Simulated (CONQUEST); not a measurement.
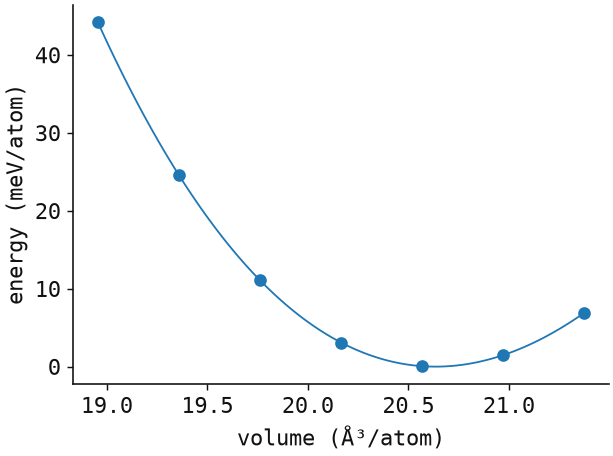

The picture above shows the energy against volume for Si, space group Fd-3m (No. 227).

The given structure:
```yaml
crystal:
  lattice:
    - [3.84928, 0.00000, 0.00000]
    - [0.00000, 3.84928, 0.00000]
    - [0.00000, 0.00000, 5.44370]
  atoms:
    - { symbol: Si, position: [0.00000, 0.00000, 0.50000] }
    - { symbol: Si, position: [0.50000, 0.50000, 0.00000] }
    - { symbol: Si, position: [0.00000, 0.50000, 0.25000] }
    - { symbol: Si, position: [0.50000, 0.00000, 0.75000] }
```

Computed with CONQUEST 1.3: DFT in numerical atomic orbitals with pseudopotentials, no spin polarisation; energies at scaled volumes of the given cell, shape and fractions fixed, counted from the fit's minimum, third-order Birch-Murnaghan fit. Level: PBE.

```
         setting                            value
          k mesh                            7×7×5
     occupations                      Fermi–Dirac
  smearing width                          0.05 eV
      potentials                PseudoDojo NC PBE
program settings  basis DZP, grid points 36,36,60
```

From this curve and the settings, what does the calculation give for the pressure at the same points?

The pressure falls from 8.95 GPa at volume 18.95 Å³/atom to −2.83 GPa at 21.37 Å³/atom, and changes sign near 20.63 Å³/atom.

```
volume (Å³/atom)  pressure (GPa)
           18.95            8.95
           19.36            6.54
           19.76            4.29
           20.16            2.11
           20.57            0.25
           20.97           -1.43
           21.37           -2.83
```

Timing: the PBE equation of state behind this needed 2.8 min of wall time on one thread of AMD EPYC 9R14 (Zen 4). The host was shared with other jobs, which can slow a run.
